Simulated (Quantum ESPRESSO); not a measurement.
# How volume moves the moments of TiBr2

How does volume change the magnetic state of TiBr2?

Calculated with Quantum ESPRESSO 7.5; PBE; plane waves with GBRV 1.5 PBE potentials, no spin-orbit coupling.

The database entry behind the starting cell has ideal inner coordinates that were not refined, so it need not match the best structure at ambient conditions.

### Step 1. The starting structure

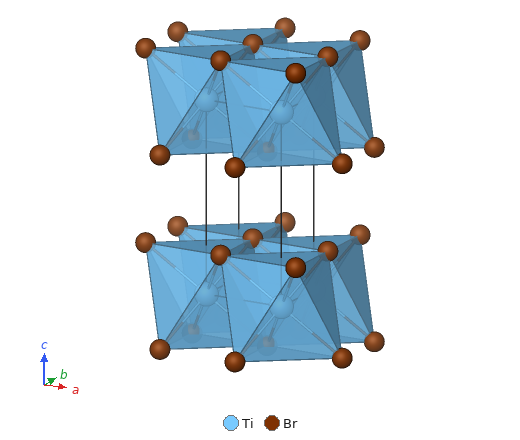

The cell as given, slightly off an axis (titanium blue, bromine brown). Some periodic images of atoms are drawn too.

The cell comes from the Crystallography Open Database.

### Step 2. Volume 0.94, ferro +

All lengths scale alike; the factor is that of the volume. Atoms keep their fractional places. Seeded atoms are those given a starting moment.

The input, pw.in:

```
&CONTROL
  calculation = 'scf'
  prefix = 'pwscf'
  outdir = './tmp'
  pseudo_dir = './pseudo'
  disk_io = 'nowf'
  tprnfor = .true.
  tstress = .true.
/
&SYSTEM
  ibrav = 0
  nat = 3
  ntyp = 2
  ecutwfc = 40
  ecutrho = 280
  nbnd = 21
  occupations = 'smearing'
  smearing = 'fd'
  degauss = 0.00734986
  nspin = 2
  starting_magnetization(1) = 0.0833
  starting_magnetization(2) = 0
/
&ELECTRONS
  conv_thr = 6d-09
  electron_maxstep = 150
  mixing_beta = 0.3
/
ATOMIC_SPECIES
Ti     47.8670 ti_pbe_v1.4.uspp.F.UPF
Br     79.9040 br_pbe_v1.4.uspp.F.UPF
CELL_PARAMETERS bohr
   6.7178213938    0.0000000000    0.0000000000
  -3.3589106969    5.8178039851    0.0000000000
   0.0000000000    0.0000000000   12.0176623006
ATOMIC_POSITIONS crystal
Ti      0.0000000000    0.0000000000    0.0000000000
Br      0.3333333333    0.6666666667    0.2500000000
Br      0.6666666667    0.3333333333    0.7500000000
K_POINTS automatic
8 8 4 0 0 0
```

On the command line:

```bash
$ OMP_NUM_THREADS=1 mpirun -n 2 pw.x -nk 2 -in pw.in > pw.out
```

The program printed:

```text
Program PWSCF v.7.5 starts

     Message from routine setup:
     using ibrav=0 with symmetry is DISCOURAGED, use correct ibrav instead

     K-points division:     npool     =       2
     Subspace diagonalization in iterative solution of the eigenvalue problem:

     bravais-lattice index     =            0
     lattice parameter (alat)  =       6.7178  a.u.
     unit-cell volume          =     469.6859 (a.u.)^3
     number of atoms/cell      =            3
     number of atomic types    =            2
     number of electrons       =        26.00
     number of Kohn-Sham states=           21
     kinetic-energy cutoff     =      40.0000  Ry
     charge density cutoff     =     280.0000  Ry
     scf convergence threshold =      6.0E-09
     mixing beta               =       0.3000
     number of iterations used =            8  plain     mixing
     Exchange-correlation=  SLA  PW   PBX  PBC
                           (   1   4   3   4   0   0   0)

     celldm(1)=   6.717821  celldm(2)=   0.000000  celldm(3)=   0.000000
     celldm(4)=   0.000000  celldm(5)=   0.000000  celldm(6)=   0.000000

     crystal axes: (cart. coord. in units of alat)
               a(1) = (   1.000000   0.000000   0.000000 )
               a(2) = (  -0.500000   0.866025   0.000000 )
               a(3) = (   0.000000   0.000000   1.788923 )

     reciprocal axes: (cart. coord. in units 2 pi/alat)
               b(1) = (  1.000000  0.577350 -0.000000 )
               b(2) = (  0.000000  1.154701  0.000000 )
               b(3) = (  0.000000 -0.000000  0.558996 )

     PseudoPot. # 1 for Ti read from file:
     ti_pbe_v1.4.uspp.F.UPF
     Pseudo is Ultrasoft + core correction, Zval = 12.0

     PseudoPot. # 2 for Br read from file:
     br_pbe_v1.4.uspp.F.UPF
     Pseudo is Ultrasoft + core correction, Zval =  7.0

     atomic species   valence    mass     pseudopotential
     Ti               12.00    47.86700     Ti( 1.00)
     Br                7.00    79.90400     Br( 1.00)

     Starting magnetic structure
     atomic species   magnetization
     Ti              0.083
     Br              0.000

     12 Sym. Ops., with inversion, found

   Cartesian axes

     site n.     atom                  positions (alat units)
         1        Ti     tau(   1) = (   0.0000000   0.0000000   0.0000000  )
         2        Br     tau(   2) = (  -0.0000000   0.5773503   0.4472306  )
         3        Br     tau(   3) = (   0.5000000   0.2886751   1.3416919  )

     number of k points=    35  Fermi-Dirac smearing, width (Ry)=  0.0073
                       cart. coord. in units 2pi/alat
        k(    1) = (   0.0000000   0.0000000   0.0000000), wk =   0.0039062
        k(    2) = (   0.0000000   0.0000000   0.1397489), wk =   0.0078125
        k(    3) = (   0.0000000   0.0000000  -0.2794978), wk =   0.0039062
        k(    4) = (   0.0000000   0.1443376   0.0000000), wk =   0.0234375
        k(    5) = (   0.0000000   0.1443376   0.1397489), wk =   0.0234375
        [... 30 further k-points ...]

     Dense  grid:    37055 G-vectors     FFT dimensions: (  36,  36,  72)

     Smooth grid:    16183 G-vectors     FFT dimensions: (  27,  27,  50)

     Check: negative core charge=   -0.000002
     Generating pointlists ...
     new r_m :   0.3013 (alat units)  2.0238 (a.u.) for type    1
     new r_m :   0.3013 (alat units)  2.0238 (a.u.) for type    2

     Initial potential from superposition of free atoms

     starting charge      24.9999, renormalised to      26.0000

     negative rho (up, down):  6.454E-04 5.455E-04
     Starting wfcs are   18 randomized atomic wfcs +    3 random wfcs

     Self-consistent Calculation

     iteration #  1     ecut=    40.00 Ry     beta= 0.30
     Davidson diagonalization with overlap
     ethr =  1.00E-02,  avg # of iterations =  5.3

     negative rho (up, down):  4.600E-04 5.198E-04

     total energy              =    -212.88995699 Ry
     estimated scf accuracy    <       0.91527428 Ry

     total magnetization       =     0.97 Bohr mag/cell
     absolute magnetization    =     1.02 Bohr mag/cell

     iteration #  2     ecut=    40.00 Ry     beta= 0.30
     Davidson diagonalization with overlap
     ethr =  3.52E-03,  avg # of iterations =  2.4

     negative rho (up, down):  4.539E-04 5.405E-04

     total energy              =    -213.13686530 Ry
     estimated scf accuracy    <       0.33156446 Ry

     total magnetization       =     0.63 Bohr mag/cell
     absolute magnetization    =     0.64 Bohr mag/cell

     [... further iterations left out ...]

     iteration # 15     ecut=    40.00 Ry     beta= 0.30
     Davidson diagonalization with overlap
     ethr =  3.86E-10,  avg # of iterations =  3.6

     negative rho (up, down):  2.094E-04 6.034E-04

     total energy              =    -213.17113440 Ry
     estimated scf accuracy    <       0.00000002 Ry

     total magnetization       =     1.06 Bohr mag/cell
     absolute magnetization    =     1.08 Bohr mag/cell

     iteration # 16     ecut=    40.00 Ry     beta= 0.30
     Davidson diagonalization with overlap
     ethr =  9.37E-11,  avg # of iterations =  3.5

     negative rho (up, down):  2.094E-04 6.034E-04

     Magnetic moment per site  (integrated on atomic sphere of radius R)
     atom   1 (R=0.301)  charge= 10.0198  magn=  0.7937
     atom   2 (R=0.301)  charge=  5.0373  magn=  0.0097
     atom   3 (R=0.301)  charge=  5.0373  magn=  0.0097

     End of self-consistent calculation

     [... lines left out ...]
     the Fermi energy is     8.8665 ev

!    total energy              =    -213.17113507 Ry
     estimated scf accuracy    <          3.4E-09 Ry
     smearing contrib. (-TS)   =      -0.00580956 Ry
     internal energy E=F+TS    =    -213.16532551 Ry

     The total energy is F=E-TS. E is the sum of the following terms:
     one-electron contribution =     -87.06028700 Ry
     hartree contribution      =      53.07840254 Ry
     xc contribution           =     -70.53418473 Ry
     ewald contribution        =    -108.64925632 Ry

     total magnetization       =     1.06 Bohr mag/cell
     absolute magnetization    =     1.09 Bohr mag/cell

     convergence has been achieved in  16 iterations

     negative rho (up, down):  2.094E-04 6.034E-04

     Forces acting on atoms (cartesian axes, Ry/au):

     atom    1 type  1   force =     0.00000000    0.00000000    0.00000000
     atom    2 type  2   force =     0.00000000    0.00000000    0.01611885
     atom    3 type  2   force =    -0.00000000   -0.00000000   -0.01611885

     Total force =     0.022795     Total SCF correction =     0.000026

     Computing stress (Cartesian axis) and pressure

     negative rho (up, down):  2.094E-04 6.034E-04
          total   stress  (Ry/bohr**3)                   (kbar)     P=       39.00
   0.00021476   0.00000000   0.00000000           31.59        0.00        0.00
   0.00000000   0.00021476   0.00000000            0.00       31.59        0.00
   0.00000000   0.00000000   0.00036581            0.00        0.00       53.81

=------------------------------------------------------------------------------=
   JOB DONE.
=------------------------------------------------------------------------------=
```

It took 32 s on 2 MPI ranks of Intel Xeon 6975P-C (Granite Rapids), shared host; peak memory 0.31 GiB.

Spin moment in the atom's sphere by atom:

| atom | spin moment in the atom's sphere (μB) |
| --- | --- |
| Ti1 | 0.794 |
| Br2 | 0.010 |
| Br3 | 0.010 |

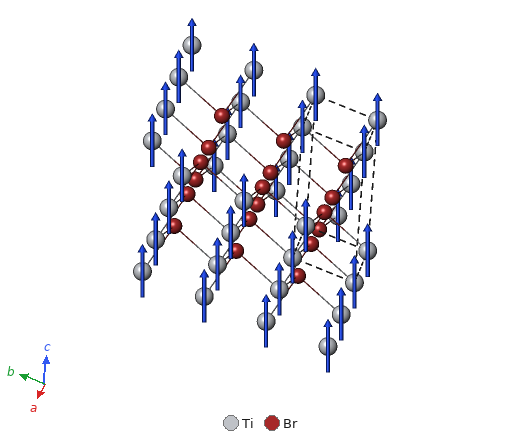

Spin moment in the atom's sphere as arrows, the longest 0.794 μB. Up and down stand for the sign. Arrows give size and sign along the axis of quantisation, drawn up and down the page. Bonds to atoms that aren't drawn are left out. 3×3×1 cells are drawn. Some periodic images of atoms are drawn too.

This step gave:

```yaml
smearing_term_ts: 0.07904 eV
pressure: 3.900 GPa
magnetization: 1.065 μB
absolute_magnetization: 1.09 μB
final_state: ferromagnetic
```

### Step 3. Volume 0.94, no spin polarisation

Edit pw.in of step 2 so:

```diff
@@ -15,3 +15,3 @@
   ecutrho = 280
-  nbnd = 21
+  nbnd = 20
   occupations = 'smearing'
@@ -19,5 +19,2 @@
   degauss = 0.00734986
-  nspin = 2
-  starting_magnetization(1) = 0.0833
-  starting_magnetization(2) = 0
 /
```

The program printed:

```text
     [... lines left out ...]
Program PWSCF v.7.5 starts
     [... lines left out ...]
     number of atoms/cell      =            3
     [... lines left out ...]
     number of electrons       =        26.00
     number of Kohn-Sham states=           20
     kinetic-energy cutoff     =      40.0000  Ry
     charge density cutoff     =     280.0000  Ry
     scf convergence threshold =      6.0E-09
     [... lines left out ...]
     12 Sym. Ops., with inversion, found
     [... lines left out ...]
     number of k points=    35  Fermi-Dirac smearing, width (Ry)=  0.0073
     [... lines left out ...]
     iteration # 10     ecut=    40.00 Ry     beta= 0.30
     [... lines left out ...]
     the Fermi energy is     8.8567 ev
!    total energy              =    -213.16994680 Ry
     estimated scf accuracy    <          5.5E-09 Ry
     smearing contrib. (-TS)   =      -0.00702899 Ry
     [... lines left out ...]
     convergence has been achieved in  10 iterations
     [... lines left out ...]
     Total force =     0.020432     Total SCF correction =     0.000053
     [... lines left out ...]
          total   stress  (Ry/bohr**3)                   (kbar)     P=       28.45
     [... lines left out ...]
```

The job ended after 12 s (2 MPI ranks; peak memory 0.27 GiB).

This step gave:

* smearing term TS: 0.09563 eV
* pressure: 2.845 GPa
* final state: non-magnetic (no spin polarisation)

### Step 4. Volume 1.1, ferro +

Edit pw.in of step 3 so:

```diff
@@ -15,3 +15,3 @@
   ecutrho = 280
-  nbnd = 20
+  nbnd = 21
   occupations = 'smearing'
@@ -19,2 +19,5 @@
   degauss = 0.00734986
+  nspin = 2
+  starting_magnetization(1) = 0.0833
+  starting_magnetization(2) = 0
 /
@@ -29,5 +32,5 @@
 CELL_PARAMETERS bohr
-   6.7178213938    0.0000000000    0.0000000000
-  -3.3589106969    5.8178039851    0.0000000000
-   0.0000000000    0.0000000000   12.0176623006
+   7.0791872020    0.0000000000    0.0000000000
+  -3.5395936010    6.1307559550    0.0000000000
+   0.0000000000    0.0000000000   12.6641177501
 ATOMIC_POSITIONS crystal
```

The program printed:

```text
     [... lines left out ...]
Program PWSCF v.7.5 starts
     [... lines left out ...]
     number of atoms/cell      =            3
     [... lines left out ...]
     number of electrons       =        26.00
     number of Kohn-Sham states=           21
     kinetic-energy cutoff     =      40.0000  Ry
     charge density cutoff     =     280.0000  Ry
     scf convergence threshold =      6.0E-09
     [... lines left out ...]
     12 Sym. Ops., with inversion, found
     [... lines left out ...]
     number of k points=    35  Fermi-Dirac smearing, width (Ry)=  0.0073
     [... lines left out ...]
     iteration # 14     ecut=    40.00 Ry     beta= 0.30
     [... lines left out ...]
     Magnetic moment per site  (integrated on atomic sphere of radius R)
     atom   1 (R=0.301)  charge= 10.1297  magn=  1.5428
     atom   2 (R=0.301)  charge=  5.3499  magn=  0.0014
     atom   3 (R=0.301)  charge=  5.3499  magn=  0.0014
     [... lines left out ...]
     the Fermi energy is     6.9367 ev
!    total energy              =    -213.17719927 Ry
     estimated scf accuracy    <          2.3E-09 Ry
     smearing contrib. (-TS)   =      -0.00563734 Ry
     [... lines left out ...]
     total magnetization       =     1.99 Bohr mag/cell
     absolute magnetization    =     2.06 Bohr mag/cell
     convergence has been achieved in  14 iterations
     [... lines left out ...]
     Total force =     0.030505     Total SCF correction =     0.000070
     [... lines left out ...]
          total   stress  (Ry/bohr**3)                   (kbar)     P=      -18.52
     [... lines left out ...]
```

It took 29 s on 2 MPI ranks; peak memory 0.35 GiB.

Numbers from this step:

- smearing term TS: 0.07670 eV
- pressure: -1.852 GPa
- magnetization: 1.986 μB
- absolute magnetization: 2.055 μB
- final state: ferromagnetic
- largest moment: 1.543 μB

### Step 5. A faulty input

One input was spoiled on purpose, to see how the program answers.

Edit pw.in of step 4 so:

```diff
@@ -11,3 +11,3 @@
   ibrav = 0
-  nat = 3
+  nat = 4
   ntyp = 2
@@ -25,3 +25,3 @@
   conv_thr = 6d-09
-  electron_maxstep = 150
+  electron_maxstep = 75
   mixing_beta = 0.3
@@ -31,6 +31,6 @@
 Br     79.9040 br_pbe_v1.4.uspp.F.UPF
-CELL_PARAMETERS bohr
-   7.0791872020    0.0000000000    0.0000000000
-  -3.5395936010    6.1307559550    0.0000000000
-   0.0000000000    0.0000000000   12.6641177501
+CELL_PARAMETERS angstrom
+   3.6290000000    0.0000000000    0.0000000000
+  -1.8145000000    3.1428061903    0.0000000000
+   0.0000000000    0.0000000000    6.4920000000
 ATOMIC_POSITIONS crystal
```

The program printed:

```text
     [... lines left out ...]
Program PWSCF v.7.5 starts
     Error in routine read_cards (4):
     wrong number of columns in ATOMIC_POSITIONS
 %%%%%%%%%%%%%%%%%%%%%%%%%%%%%%%%%%%%%%%%%%%%%%%%%%%%%%%%%%%%%%%%%%%%%%%%%%%%%%
     stopping ...
```

Elapsed: 0.68 s, on 2 MPI ranks; peak memory 0.04 GiB.

The program refused the input before any cycle.

The program's message: “read_cards (4): wrong number of columns in ATOMIC_POSITIONS”

The fault put into the input: a wrong number of atoms.

### Step 6. Trends

The runs not shown differ from these in the moved quantity alone.

States, by row:

| volume | ferro + | no spin polarisation |
| --- | --- | --- |
| 0.94 | ferromagnetic | non-magnetic |
| 0.97 | ferromagnetic | non-magnetic |
| 1 | ferromagnetic | non-magnetic |
| 1.03 | ferromagnetic | non-magnetic |
| 1.06 | ferromagnetic | non-magnetic |
| 1.1 | ferromagnetic | non-magnetic |

Table of largest site moment, ferro + by volume:

| volume (factor) | largest site moment, ferro + (μB) |
| --- | --- |
| 0.9400 | 0.794 |
| 0.9700 | 1.14 |
| 1.0000 | 1.32 |
| 1.0300 | 1.43 |
| 1.0600 | 1.50 |
| 1.1000 | 1.54 |

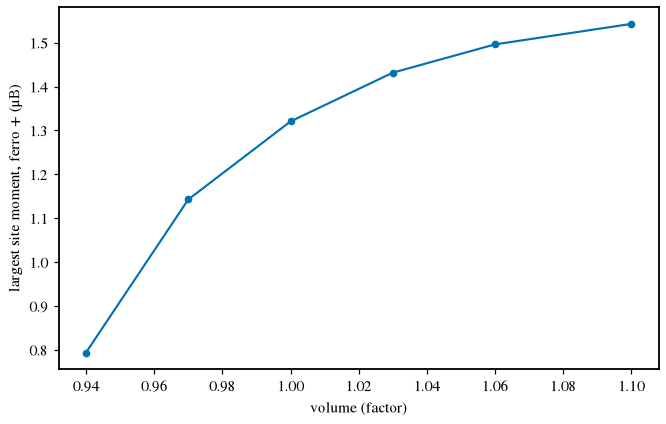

Largest site moment, ferro + against volume.

Table of energy less that of the parallel start, no spin polarisation by volume:

| volume (factor) | energy less that of the parallel start, no spin polarisation (meV a seeded atom) |
| --- | --- |
| 0.9400 | 16.2 |
| 0.9700 | 38.3 |
| 1.0000 | 72.0 |
| 1.0300 | 111 |
| 1.0600 | 152 |
| 1.1000 | 205 |

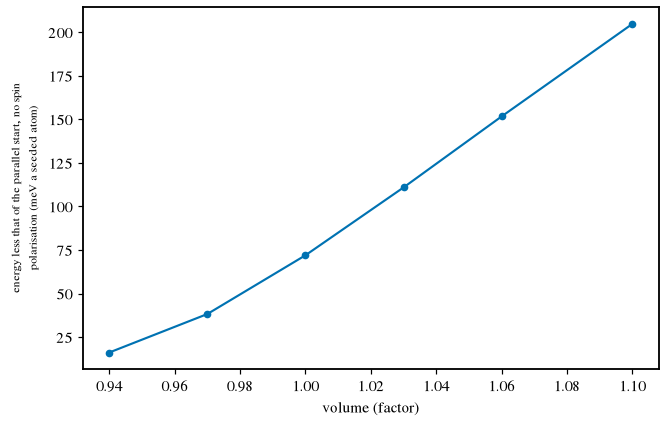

Energy less that of the parallel start, no spin polarisation, plotted against volume.

Energy over the lowest against volume; values in meV an atom:

| volume (factor) | ferro + | no spin polarisation |
| --- | --- | --- |
| 0.9400 | 34.4 | 39.8 |
| 0.9700 | 18.4 | 31.2 |
| 1.0000 | 6.95 | 30.9 |
| 1.0300 | 0.809 | 37.8 |
| 1.0600 | 0 | 50.6 |
| 1.1000 | 6.94 | 75.2 |

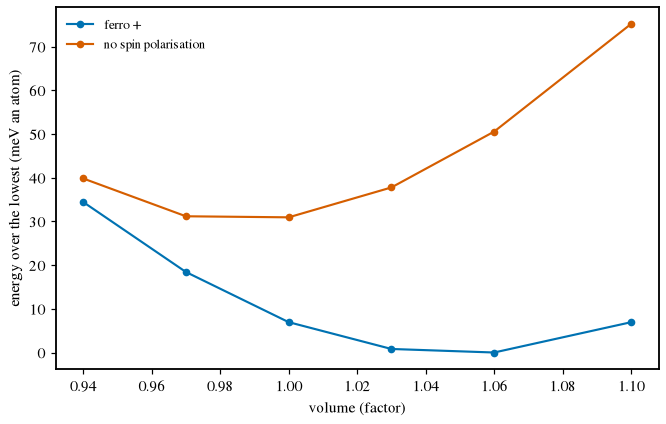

Energy over the lowest against volume.

### Step 7. Results

```
moment, parallel start       : 0.794 to 1.54 μB
states met from these starts : ferromagnetic
```

The moment of the parallel start goes from 0.794 μB at 0.94 to 1.54 μB at 1.1. The net moment of the cell goes from 1.06 to 1.99 μB. The radius of the spheres follows the nearest distance, so part of the change of the site moments is the spheres'. Only a parallel start was run beside the spinless one, so opposed or spiral orders, which may lie lower, are not probed. Energies are free energies at an electronic temperature of 1160 K, which lowers moments and differences where the moments are itinerant. No Hubbard term acts here. In such compounds local and semilocal functionals without one often delocalise the d electrons, and can shrink or lose moments and miss the size, sign and order of the couplings. The smearing term is large for its width, so states at the Fermi level are partly filled: at this level the cell is a metal or has a gap of a few widths at most.

[Logs and program files are shortened in this print: banners, set-up blocks, solver, clock and traceback lines can be left out without a mark of their own.]

[Logs are printed without paths, hosts, clocks, repeated set-up lines and the standing remarks that a program may print on its own settings, such as how far it seeks lower states.]

[Hosts, paths, dates, database ids (printed as entryN), source tags and the programs' standing remarks are cut or masked in the printed files.]

[Where a cell is said to come from a database of computed structures, the database is the Materials Project.]
